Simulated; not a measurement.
**Single-point calculation of C**

System: C (slab, 18 atoms in the cell).
Method: DFT PBE+D3(BJ), scalar-relativistic, plane waves, PAW, no spin polarisation.

The structure derives from an entry of the Crystallography Open Database. It belongs to a series of runs on one base structure; here: the slab at its places in the relaxed adsorbed structure. Figures and captions count atoms from 1; the log counts them from 0 in places.

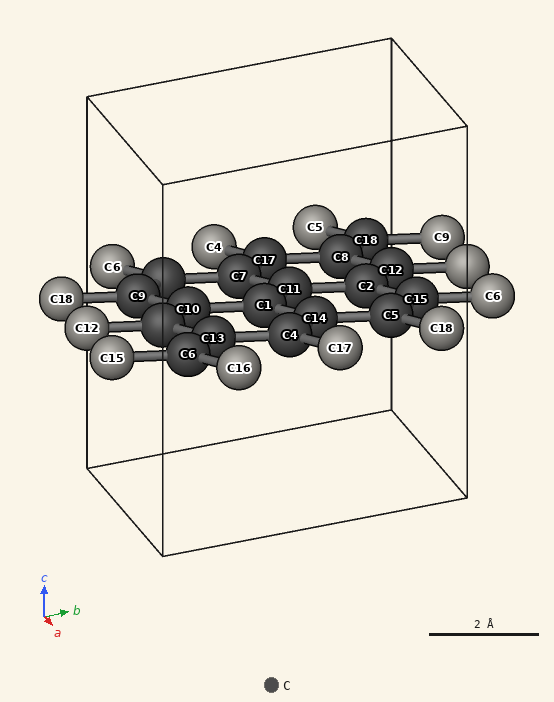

The structure (ball-and-stick view of the cell of the calculation, with the vacuum cut short, seen slightly off an axis; neighbours outside the cell are drawn fainter; atoms are numbered from 1 in the order of the input). Near neighbours in the crystal (not all of them lie inside the picture): C has 3 C at 1.42 to 1.43 Å.

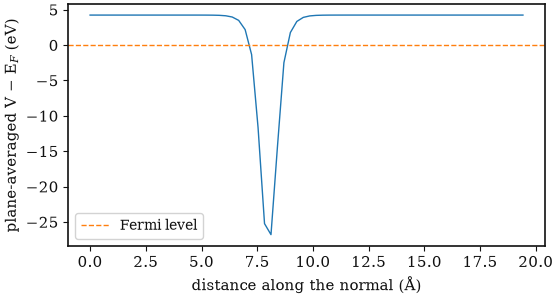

Plane average of the electrostatic potential energy of an electron across the cell, from the Fermi level. The vacuum level lies 4.24 eV above the Fermi level.

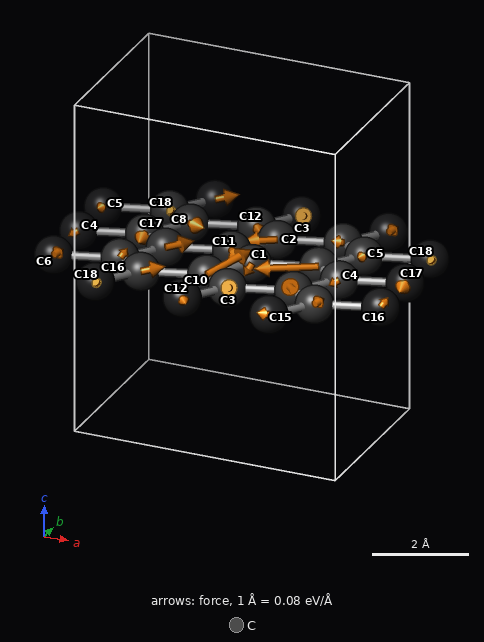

Forces on the atoms as orange arrows (ball-and-stick view of the cell of the calculation, with the vacuum cut short, seen slightly off an axis; neighbours outside the cell are drawn fainter; atoms are numbered from 1 in the order of the input). The largest act on C14 (0.11 eV/Å); C10 (0.10 eV/Å); C2, C11 (0.06 eV/Å); C7, C13 (0.06 eV/Å), among others. The geometry is not a stationary point of this energy.

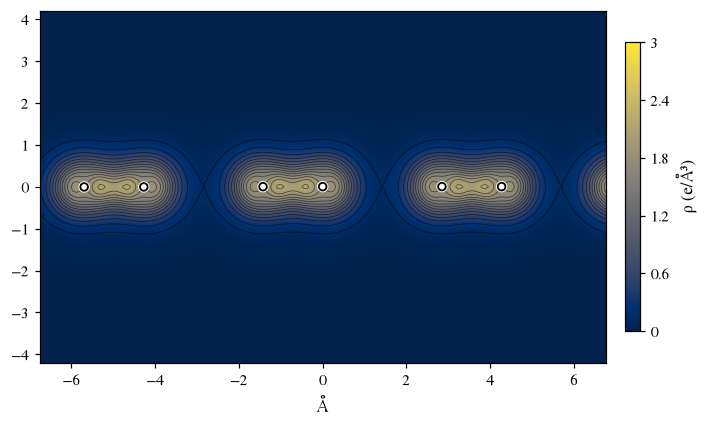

Valence charge density (pseudo) on the (110) plane of the calculation cell, a cut from vacuum to vacuum. Circles mark the nuclei in the plane (C). C–C (1.42 Å): ρ is about 2 e/Å³ halfway. The density dies away to nearly zero in the vacuum. In a PAW calculation such maps are meaningful between the atoms, not at the nuclei.

These pictures come from the run below.

Input file:
```yaml
crystal:
  lattice:
    - [7.3951485247, 0.0, 0.0]
    - [-3.6975742623, 6.4043864871, 0.0]
    - [0.0, 0.0, 19.5677100066]
  atoms:
    - { symbol: C, position: [0.5555555556, 0.4444444444, 0.408836803] }
    - { symbol: C, position: [0.5564756635, 0.7782184288, 0.4088503232] }
    - { symbol: C, position: [0.5558052216, 0.1104293581, 0.4087623126] }
    - { symbol: C, position: [0.8897563282, 0.4447549033, 0.4088905171] }
    - { symbol: C, position: [0.8892153261, 0.777351085, 0.4087965105] }
    - { symbol: C, position: [0.8888213563, 0.1110055864, 0.4086108291] }
    - { symbol: C, position: [0.2223153593, 0.4437767678, 0.4087049422] }
    - { symbol: C, position: [0.2220846105, 0.777791166, 0.4088798692] }
    - { symbol: C, position: [0.2228136426, 0.1112569056, 0.4085156739] }
    - { symbol: C, position: [0.4441382527, 0.2217977744, 0.4085779188] }
    - { symbol: C, position: [0.4447848367, 0.5551872077, 0.4088378033] }
    - { symbol: C, position: [0.445104631, 0.8892373227, 0.4088553499] }
    - { symbol: C, position: [0.778257124, 0.2216608444, 0.4087615191] }
    - { symbol: C, position: [0.778785686, 0.5561563285, 0.4089006819] }
    - { symbol: C, position: [0.777739733, 0.8887929031, 0.4087095421] }
    - { symbol: C, position: [0.1117284633, 0.2224995747, 0.4085022236] }
    - { symbol: C, position: [0.1109992747, 0.5554702371, 0.4088897198] }
    - { symbol: C, position: [0.11147046, 0.8883940847, 0.4087475742] }
basis:
  ecutwfc: 420
kpoints:
  mp_grid: { grid: [3, 3, 1] }
hamiltonian:
  xc: pbe
  dispersion: d3bj
scf:
  occupations: { method: gaussian, width: 0.05 }
output:
  forces: true
  eigenvalues: true
  write_density: true
  volumetric_format: npy
efield:
  axis: 3
  dipole_correction: true
  ramp_width: 0.04
```

Run as:
```bash
dft run input.yaml --threads 2 --pin off --max-ram 6144MiB --backend cpu --events-out ev --progress --plain --runs-dir out
```

Output:
```
Engine: dft, aarch64-unknown-linux-gnu
Pseudopotentials: kind: paw
Pseudopotential: C, paw, valence charge 4, recommended cutoff 420 eV (normal), C.paw
Functional definition: PBE
  parameter kappa = 0.804
  parameter beta = 0.06672455060314922
  exchange = pbe_x(kappa = kappa, mu = beta*pi^2/3)
  correlation = pbe_c(beta = beta)
Crystal: 18 atoms, lattice volume = 926.754 Å³
Basis set: ecut = 420 eV, 18089 PW (Γ), exchange–correlation on 100×100×270 points (8 copies of the dense FFT grid, shifted against one another)
Bands: 54, of which v1, the nominal top of the filled ones, is band 36 counted from 1 (35 counted from 0)
Symmetry: 1 space group operations
Space group: P1 (ITA 1), of the structure as read, at distance tolerance 9.7e-5 Å
k-points: 5 of 9 (time reversal used)
Non-local potential: C, projectors of the file, l = 0: 2, l = 1: 2, l = 2: 1
PAW form: soft (Blöchl's): semilocal exchange-correlation on the pseudo side does not see the compensation charge
PAW one-centre angular grid: C, 110 points (default); XC on 64 Gauss nodes
Initial density: superposition of atomic densities (neutral atoms: chi_scale 0, normalization atom), corrected by the library's trained network
Initial wavefunctions: pseudopotential atomic-orbital guess
Functional: x = pbe(κ = 0.804, μ = 0.2195149727645171), c = pbe(β = 0.06672455060314922)
SCF iter   1: F=—  HF=-4518.421699 eV  |F-HF|=—  |Δ(HF+E_count)|=         —  Δρ=1.76e-3  dr2=2.60e-2  ethr=1.77e-3  p=0.000 e·Å  D=2.42e-6 V/Å  ΔV_dip=-0.00 eV  dr2_dipole=1.62e-11  V_vac-E_F(+/−)=4.35/4.35 eV  ⟨swp⟩=18.2  Hψ=2194  notcnv=0  defer=22
efield: sawtooth ramp at fractional position 0.8887 (placed from the atoms, in the widest stretch of the axis that holds none; the zero of the levels goes with the place), width 0.0400; the density the first Hamiltonian is built on has a dipole p = 0.000 e·Å; the dipole correction subtracts the counter field D = 2.42e-6 V/Å, which shifts the + side's vacuum level by -0.00 eV against the − side's; the planar-averaged density in the ramp window peaks in size at 4.8e-6 e/Å³
preconditioner: auto → LDOS  [insulator: Δε(μ)=0.087 eV  Ē_g=13.892 eV  σ=0.050 eV  W_gap=0.78  n_scr=82 (ndim 8)  ℏωp=10.4 eV  f_vac=0.782  D(μ)=4.51/eV (n_scr^D=4)  ε∞_Penn≈1.6  β→1.0]
SCF iter   2: F=—  HF=-4518.420626 eV  |F-HF|=—  |Δ(HF+E_count)|=   1.07e-3  Δρ=4.00e-4  dr2=1.26e-3  ethr=3.60e-5  p=0.000 e·Å  D=2.63e-5 V/Å  ΔV_dip=-0.00 eV  dr2_dipole=3.38e-8  V_vac-E_F(+/−)=4.24/4.24 eV  ⟨swp⟩=4.0  Hψ=578  notcnv=0  defer=43
SCF iter   3: F=—  HF=-4518.421386 eV  |F-HF|=—  |Δ(HF+E_count)|=   7.59e-4  Δρ=1.61e-4  dr2=3.60e-4  ethr=1.75e-6  p=-0.000 e·Å  D=-4.63e-6 V/Å  ΔV_dip=0.00 eV  dr2_dipole=3.64e-9  V_vac-E_F(+/−)=4.25/4.25 eV  ⟨swp⟩=2.2  Hψ=472  notcnv=0  defer=43
SCF iter   4: F=—  HF=-4518.421350 eV  |F-HF|=—  |Δ(HF+E_count)|=   3.53e-5  Δρ=3.17e-5  dr2=1.57e-5  ethr=5.00e-7  p=0.000 e·Å  D=1.31e-6 V/Å  ΔV_dip=-0.00 eV  dr2_dipole=3.77e-12  V_vac-E_F(+/−)=4.24/4.24 eV  ⟨swp⟩=2.0  Hψ=394  notcnv=0  defer=43
SCF iter   5: F=—  HF=-4518.421389 eV  |F-HF|=—  |Δ(HF+E_count)|=   3.84e-5  Δρ=9.11e-6  dr2=1.06e-6  ethr=2.18e-8  p=0.000 e·Å  D=7.32e-7 V/Å  ΔV_dip=-0.00 eV  dr2_dipole=5.22e-13  V_vac-E_F(+/−)=4.24/4.24 eV  ⟨swp⟩=2.0  Hψ=436  notcnv=0  defer=43
SCF iter   6: F=-4518.421393 eV  HF=-4518.421393 eV  |F-HF|=2.58e-7  |Δ(HF+E_count)|=   4.01e-6  Δρ=1.23e-6  dr2=1.80e-8  ethr=1.39e-10  p=-0.000 e·Å  D=-8.23e-8 V/Å  ΔV_dip=0.00 eV  dr2_dipole=2.43e-14  V_vac-E_F(+/−)=4.24/4.24 eV  ⟨swp⟩=28.0  Hψ=2010  notcnv=0
SCF 1 converged in 6 iterations: F = -4518.421393 eV  dr2 = 1.80e-8
  greatest PAW one-centre occupation: 0.673 electrons in one spin orbital (limit 2), on the C atom at site 17 (counted from 0), in its partial waves of l = 0
SCF converged after 6 iterations
Free energy (F): -4518.421393 eV
Harris-Foulkes:  -4518.421393 eV  (|F-HF|=2.58e-7)
Internal energy: -4518.415035 eV  (E = F + TS)
E sigma→0 (E₀):  -4518.418214 eV
Entropy (-TS):   -0.006359 eV (-0.353 meV/atom)
Fermi energy:    -2.309991 eV
Dipole field:    D = -0.000000 V/Å  (p = -0.000001 e·Å, saw-weighted, corrected)
Work function:   Φ+ = 4.2406 eV   Φ− = 4.2406 eV
Levels:          The Fermi level and band energies are counted from a zero that moves with the ramp; work functions are not
--- Per-component energies (eV) ---
  E_band       = -825.328884
  E_kinetic    = 1635.535366
  E_local      = -28837.218879  (includes V_loc(G=0)·N_el)
  E_nonlocal   = 491.383674
  E_hartree    = 13538.187433
  E_xc         = -863.478109
  E_vxc        = -1068.918885  (∫ρ·V_xc dr)
  E_paw        = -1788.201926  (= ΣΔE_a)
  E_vpaw       = -122.476440  (= ΣTr[D̂ρ^β])
  E_aug_tail   = 0.000134  (compensation charges beyond the density's cutoff)
  E_efield     = 0.000000  (sawtooth field / dipole correction)
  E_vefield    = 0.000000  (∫n·V_field dr)
  E_ewald      = 11306.972658
  E_disp       = -1.595385  (pairwise vdW)
  E_smearing   = -0.006359  (= −TS)
  E_closure    = 0.000000  (closes the sum)
  Σ components = -4518.421393   (vs F -4518.421393, Δ=0.00e0)
--- Forces (eV/Å), atoms counted from 1 ---
  atom   1  C     -0.00992052    -0.01010292    -0.02230052
  atom   2  C     -0.03688068    -0.04855032    -0.00098851
  atom   3  C     -0.02108131     0.03279023    -0.00901740
  atom   4  C     -0.01298237    -0.01372714    -0.00940139
  atom   5  C      0.00031112    -0.01705756    -0.00072716
  atom   6  C      0.00019710     0.02508249     0.00643116
  atom   7  C      0.02380841     0.04804876     0.00703761
  atom   8  C      0.03994510    -0.00715801    -0.00243855
  atom   9  C      0.03431275     0.02534578     0.00987369
  atom  10  C      0.02448717     0.08771134     0.03241541
  atom  11  C      0.05373057    -0.03583207    -0.00662329
  atom  12  C      0.01508364    -0.00705762    -0.00815452
  atom  13  C     -0.04519776     0.03206416     0.00080164
  atom  14  C     -0.07271065    -0.08436952    -0.00114182
  atom  15  C     -0.00950641    -0.02194751     0.00571676
  atom  16  C      0.00719179     0.01164451     0.01712569
  atom  17  C      0.01336523    -0.03024670    -0.01072945
  atom  18  C     -0.00415360     0.01336226    -0.00788685
  max |Σ_I F_I| component: 7.47e-6 eV/Å
--- Band table (eV; the first three rows and the last of 5) ---
  k-point 0: bands = ["-21.8425", "-19.2897", "-19.2791", "-19.2664", "-19.2601", "-19.2360", "-19.2214", "-14.9491", "-14.9465", "-14.8926", "-14.8902", "-12.8997", "-12.8762", "-11.9953", "-11.9927", "-11.9513", "-11.9473", "-11.9248", "-11.9205", "-9.9392", "-8.1450", "-8.1376", "-8.1179", "-8.1124", "-8.0799", "-8.0692", "-6.9639", "-6.9567", "-6.9455", "-6.9410", "-6.9204", "-6.9107", "-5.3595", "-5.3556", "-2.3521", "-2.3502", "-2.2697", "-2.2679", "0.9453", "1.7419", "2.1056", "2.5605", "2.5640", "2.6050", "2.6087", "2.6306", "2.6348", "3.0690", "3.5522", "4.4850", "4.4869", "4.4903", "4.4912", "4.4967"]
  k-point 1: bands = ["-21.5513", "-20.6832", "-19.8409", "-19.8095", "-18.1644", "-18.1356", "-17.3550", "-16.5885", "-16.5659", "-14.6996", "-14.1253", "-14.0991", "-13.2581", "-13.2248", "-11.4826", "-11.4655", "-10.5088", "-10.4548", "-9.5910", "-9.3481", "-9.3404", "-9.0253", "-8.6760", "-8.5642", "-8.4851", "-8.4380", "-7.5804", "-7.5545", "-7.0865", "-6.4759", "-5.9295", "-5.7518", "-5.7309", "-5.0978", "-4.1196", "-4.1062", "-0.6069", "-0.5890", "-0.0917", "0.9962", "1.0281", "1.3415", "2.1431", "2.5117", "2.5290", "3.3398", "3.4711", "3.7139", "3.7162", "3.7298", "3.8287", "3.8693", "3.9532", "4.5518"]
  k-point 2: bands = ["-21.5513", "-20.6832", "-19.8411", "-19.8094", "-18.1646", "-18.1355", "-17.3551", "-16.5886", "-16.5657", "-14.6984", "-14.1257", "-14.0994", "-13.2585", "-13.2252", "-11.4824", "-11.4651", "-10.5102", "-10.4561", "-9.5910", "-9.3473", "-9.3400", "-9.0235", "-8.6775", "-8.5644", "-8.4834", "-8.4364", "-7.5803", "-7.5541", "-7.0887", "-6.4731", "-5.9325", "-5.7517", "-5.7305", "-5.0990", "-4.1195", "-4.1059", "-0.6072", "-0.5891", "-0.0894", "0.9956", "1.0279", "1.3415", "2.1431", "2.5117", "2.5290", "3.3398", "3.4711", "3.7139", "3.7162", "3.7298", "3.8275", "3.8686", "3.9532", "4.5517"]
  k-point 4: bands = ["-21.5512", "-20.6832", "-19.8425", "-19.8078", "-18.1662", "-18.1339", "-17.3551", "-16.5904", "-16.5639", "-14.6990", "-14.1252", "-14.0994", "-13.2584", "-13.2250", "-11.4837", "-11.4641", "-10.5095", "-10.4554", "-9.5910", "-9.3461", "-9.3418", "-9.0245", "-8.6770", "-8.5644", "-8.4831", "-8.4379", "-7.5818", "-7.5527", "-7.0876", "-6.4744", "-5.9310", "-5.7531", "-5.7294", "-5.0984", "-4.1206", "-4.1050", "-0.6076", "-0.5885", "-0.0905", "0.9946", "1.0293", "1.3415", "2.1431", "2.5117", "2.5290", "3.3398", "3.4711", "3.7138", "3.7163", "3.7298", "3.8256", "3.8713", "3.9532", "4.5517"]
```

Key numbers:

```json
{"quantity": "outcome", "value": "converged"}
{"quantity": "electrons treated", "value": "72"}
{"quantity": "free energy", "value": "−4518.4214 eV"}
{"quantity": "work function, top face", "value": "4.24 eV"}
{"quantity": "work function, bottom face", "value": "4.24 eV"}
{"quantity": "Fermi energy", "value": "−2.310 eV"}
{"quantity": "gap on the k-point mesh", "value": "0.08 eV"}
{"quantity": "work function (upper face)", "value": "4.24 eV"}
{"quantity": "largest force (length of the vector)", "value": "0.111 eV/Å"}
{"quantity": "hardware", "value": "2 threads of Arm Neoverse V1, 24 GiB of memory available, shared host"}
{"quantity": "wall time", "value": "15 s (CPU time 30 s)"}
{"quantity": "peak memory", "value": "0.92 GiB"}
```
